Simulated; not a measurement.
# Be (Im-3m, 1 atom in the cell): Grüneisen parameters, part 2 of 2

Does Be (Im-3m, 1 atom in the cell) expand much on heating, by its phonons?

DFT PBEsol, scalar-relativistic, plane waves, PAW.

So far, highest frequency on the path or at a solved wavevector (cm⁻¹): step 2 (phonons on a q mesh) 686.

This is not the structure that Be takes at ambient pressure and room temperature (hexagonal, No. 194); it is a model or a phase of other conditions.

## 4. Phonons at the other volume, volume ratio 0.97 (continued)

Frequencies (cm⁻¹) solved at each irreducible wavevector; negative means imaginary. Frequencies by wavevector, by row:

| q in reciprocal lattice units | star | mode 1 | mode 2 | mode 3 |
| --- | --- | --- | --- | --- |
| 0 0 0 | 1 | 0 | 0 | 0 |
| 0 0 0.1667 | 12 | 87.6 | 326 | 377.2 |
| 0 0 0.3333 | 12 | 88.7 | 546.6 | 607.3 |
| 0 0 -0.5 | 6 | 55.8 | 622.5 | 698.5 |
| 0 0.1667 0.1667 | 24 | 227 | 356.1 | 614 |
| 0 0.1667 0.3333 | 48 | 283.8 | 556.1 | 683.4 |
| 0 0.3333 0.3333 | 8 | 436.1 | 586.9 | 586.9 |
| 0.1667 0.1667 0.1667 | 8 | 298.6 | 298.6 | 712.2 |
| 0.1667 0.1667 0.3333 | 12 | 290.7 | 532 | 579.2 |
| 0.1667 0.1667 -0.1667 | 6 | 376.5 | 392.8 | 392.8 |
| 0.1667 0.3333 -0.3333 | 24 | 412.5 | 561.4 | 614.5 |
| 0.1667 -0.5 -0.5 | 12 | 411.9 | 639.2 | 709.1 |
| 0.1667 -0.5 -0.3333 | 24 | 510.9 | 604.5 | 678.9 |
| 0.3333 0.3333 -0.3333 | 6 | 616.9 | 616.9 | 628 |
| 0.3333 -0.5 -0.5 | 12 | 617.1 | 665 | 666.3 |
| -0.5 -0.5 -0.5 | 1 | 690.7 | 690.7 | 690.7 |

The highest frequency on the path or at a solved wavevector is 712.2 cm⁻¹, +26.1 cm⁻¹ against the base run.

## 5. Relaxing at another volume, volume ratio 1.03

The volume is scaled by 1.03 and held; symmetry leaves nothing to relax, so this is a single point. The modes can then be followed against volume.

The input, input.yaml:

```yaml
crystal:
  lattice:
    - [-1.2587760673, 1.2587760673, 1.2587760673]
    - [1.2587760673, -1.2587760673, 1.2587760673]
    - [1.2587760673, 1.2587760673, -1.2587760673]
  atoms:
    - { symbol: Be, position: [0.0, 0.0, 0.0] }
kpoints:
  mp_grid: { grid: [24, 24, 24] }
hamiltonian:
  xc: pbesol
scf:
  occupations: { method: methfessel_paxton, width: 0.15 }
output:
  forces: true
  stress: true
  eigenvalues: true
```

Launch:

```
dft run input.yaml --threads 4 --pin off --max-ram 7168MiB --backend cpu --events-out ev --progress --plain --runs-dir out
```

Numbers of over 12 decimals in the logs are rounded to 6 here.

What it wrote:

```text
[...]
Crystal: 1 atoms, lattice volume = 7.978 Å³
Basis set: ecut = 420 eV, 141 PW (Γ), exchange–correlation on 30×30×30 points (8 copies of the dense FFT grid, shifted against one another)
Bands: 5, of which v1, the nominal top of the filled ones, is band 1 counted from 1 (0 counted from 0)
Symmetry: 48 space group operations
[...]
k-points: 413 of 13824
[...]
Internal energy: -90.248637 eV  (E = F + TS)
E sigma→0 (E₀):  -90.248725 eV
Entropy (-TS):   -0.000117 eV (-0.117 meV/atom)
Fermi energy:    8.986947 eV
[...]
--- Stress (GPa, compression-positive) ---
       -3.546761       0.000000       0.000000
       -0.000000      -3.546761      -0.000000
        0.000000      -0.000000      -3.546761
  P = ⅓ Tr σ = -3.5468 GPa (-35.468 kbar)
--- Band table (eV; the first three rows and the last of 413) ---
[...]
[key lines of the parts left out:]
SCF converged after 3 iterations
Free energy (F): -90.248754 eV
```

Run time: 0.54 s. Hardware: 4 threads of Arm Neoverse V1, shared host; peak memory 0.27 GiB.

This step gave:

```yaml
pressure: -3.547 GPa
volume_per_atom: 7.978 Å³
```

The run ends at a pressure of -3.55 GPa.

## 6. Phonons at the other volume, volume ratio 1.03

The phonons are repeated at this volume on the same k and q meshes.

input.yaml, the sections that differ from step 5:

```yaml
output:
  eigenvalues: true
phonons:
  method: dfpt
  qmesh: [6, 6, 6]
  temperatures: { t_max: 1000, t_step: 50 }
  qpath:
    path:
      - [[0.0, 0.0, 0.0], [0.5, -0.5, 0.5], [0.0, 0.0, 0.5], [0.0, 0.0, 0.0], [0.25, 0.25, 0.25], [0.5, -0.5, 0.5]]
      - [[0.25, 0.25, 0.25], [0.0, 0.0, 0.5]]
    npoints: 10
# crystal, kpoints, hamiltonian, scf: as in step 5
```

What it wrote:

```text
[...]
Crystal: 1 atoms, lattice volume = 7.978 Å³
Basis set: ecut = 420 eV, 141 PW (Γ), exchange–correlation on 30×30×30 points (8 copies of the dense FFT grid, shifted against one another)
Bands: 5, of which v1, the nominal top of the filled ones, is band 1 counted from 1 (0 counted from 0)
Symmetry: 48 space group operations
k-points: 413 of 13824
[...]
E sigma→0 (E₀):  -90.248725 eV
Entropy (-TS):   -0.000117 eV (-0.117 meV/atom)
Fermi energy:    8.986948 eV
[...]
--- Band table (eV; the first three rows and the last of 413) ---
[...]
ASR residual: 2.091e-5 → 0.000e0 eV/Å²; symmetrization residual: 3.379e-16 eV/Å²
  ASR residual per site (eV/Å²): 2.09e-5
  Γ frequencies (cm⁻¹): 0.00 0.00 0.00
--- Phonons (arbitrary-q DFPT): 16 irreducible q on the 6×6×6 mesh ---
[...]
interpolated dispersion: 62 rows × 3 modes
[...]
[key lines of the parts left out:]
SCF converged after 5 iterations
Free energy (F): -90.248754 eV
```

It took 2.6 min on 4 threads; peak memory 1.6 GiB.

Numbers from this step:

```yaml
sum_rule_residual_before_enforcement: 2.09e-5 eV/Å²
lowest_frequency_on_the_path: -76.56 cm⁻¹
highest_frequency_on_the_path_or_at_a_solved_wavevector: 661.0 cm⁻¹
lowest_mode_on_the_q_mesh_acoustic_modes_at_gamma_apart: -76.56 cm⁻¹
```

The highest frequency on the path or at a solved wavevector is 661.0 cm⁻¹, -25.1 cm⁻¹ against the base run.

## 7. Grüneisen parameters

The Grüneisen parameter of a mode is minus the logarithmic change of its frequency with volume, −d ln ω / d ln V; weighted by heat capacity it gives the expansion.

Numbers from this step:

* bulk modulus: 125.9 GPa

The phonon branches at the labelled points (cm⁻¹):

| point | branch 1 | branch 2 | branch 3 |
| --- | --- | --- | --- |
| Γ | 0 | 0 | 0 |
| H | 665 | 665 | 665 |
| N | -40 | 605 | 670 |
| Γ | 0 | 0 | 0 |
| P | 426 | 426 | 426 |
| H | 665 | 665 | 665 |
| jump to P | 426 | 426 | 426 |
| N | -40 | 605 | 670 |

The same for volume x 0.97:

| point | branch 1 | branch 2 | branch 3 |
| --- | --- | --- | --- |
| Γ | 0 | 0 | 0 |
| H | 691 | 691 | 691 |
| N | 56 | 622 | 698 |
| Γ | 0 | 0 | 0 |
| P | 450 | 450 | 450 |
| H | 691 | 691 | 691 |
| P | 450 | 450 | 450 |
| N | 56 | 622 | 698 |

The same for volume x 1.03:

| point | branch 1 | branch 2 | branch 3 |
| --- | --- | --- | --- |
| Γ | 0 | 0 | 0 |
| H | 640 | 640 | 640 |
| N | -77 | 588 | 642 |
| Γ | 0 | 0 | 0 |
| P | 402 | 402 | 402 |
| H | 640 | 640 | 640 |
| P | 402 | 402 | 402 |
| N | -77 | 588 | 642 |

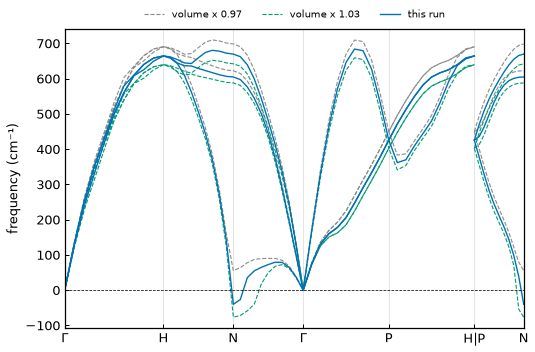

Phonon branches along the path; dashed: volume x 0.97 and volume x 1.03.

## 8. What came out

```yaml
bulk_modulus: 126 GPa
```

**Reading.** No expansion is given, because modes are imaginary at one volume or more. Branches are matched by rank, so values near crossings are rough. With no gap, or one that is small against the smearing, the frequencies hang on the k mesh and the smearing, most of all near Kohn anomalies. A phonon run warned that its eigensolver left some bands unconverged in a pass.

[Logs are printed without paths, hosts, clocks, repeated set-up lines and the standing remarks that a program may print on its own settings, such as how far it seeks lower states.]

[Hosts, paths, dates, database ids (printed as entryN), source tags and the programs' standing remarks are cut or masked in the printed files.]
